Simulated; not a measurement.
# YbBi₂IO₄: crystal structure

YbBi₂IO₄, tetragonal, space group P4/mmm (No. 123), a = 3.848 Å and c = 9.268 Å. Cell and atoms were relaxed with PBEsol with D3(BJ) dispersion.

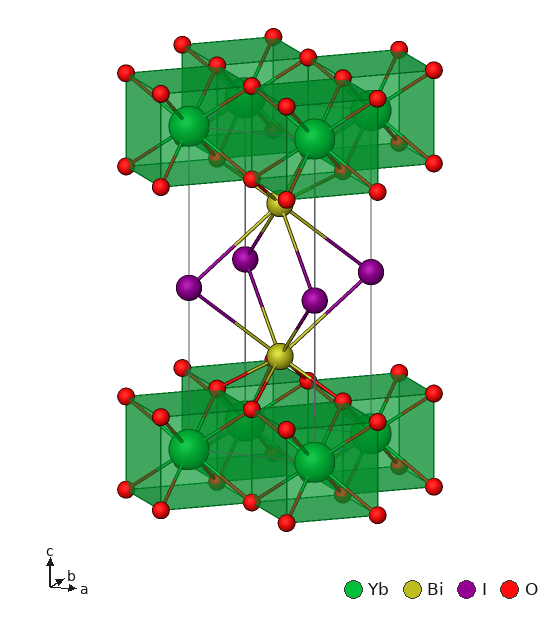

The Yb atoms sit inside the shaded polyhedra. The frame is the conventional cell. Atoms beyond the cell are drawn where they complete the neighbours of those inside.

Around each Yb lie eight O, at the corners of a cube, 2.34 Å away. Each Bi has four O and four I neighbours, four at 2.22 Å and four at 3.49 Å, at the corners of a distorted square antiprism. The YbO₈ cubes share edges with one another. Each I is bound to eight Bi. Each O is bound to two Bi and two Yb. Taken together, the bonds run through the whole crystal in three dimensions.

With 1 formula unit in a cell of 137.2 Å³ the density is 9.46 g/cm³.

Run time: 49 s on 8 threads of Arm Neoverse V2, shared host (cell relaxation, PBEsol+D3(BJ), spin-polarised, YbBi2IO4, 8 atoms, k-mesh 6×6×4, cutoff 420 eV).
